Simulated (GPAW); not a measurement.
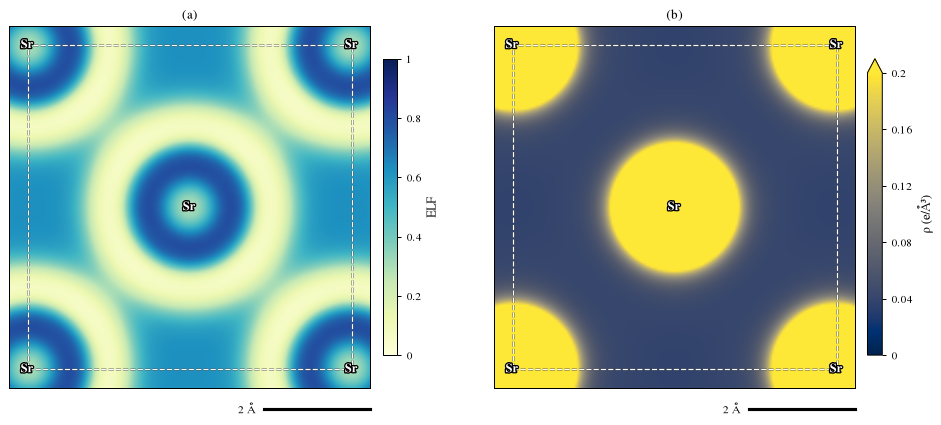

Figure. Sr. (a) electron localisation function; (b) valence pseudo-density on the (100) plane of the conventional cell.

Space group Fm-3m.

Method: GPAW Kohn-Sham DFT of a periodic cell, PBEint, PAW data sets made by gpaw-setup for the functional (GPAW 26.7.0).

The density is the valence pseudo-density of a PAW calculation; it isn't the true density close to the nuclei.

> What does the map show?

Atoms in the plane: Sr. Sr–Sr (4.30 Å): ρ at the midpoint is about 0.04 e/Å³; the ELF is about 0.30 at the midpoint (no shared electron pair shows on this line). Between the atoms the lowest density in this plane is 0.04 e/Å³. The features right at Sr lie inside the PAW spheres, where the map follows smoothed inner orbitals and isn't to be read closely.

Time and hardware: the GPAW run behind this took 9.8 s on one thread of Intel Xeon at 2.6 GHz (Ice Lake). The host was shared with other jobs, which can slow a run.
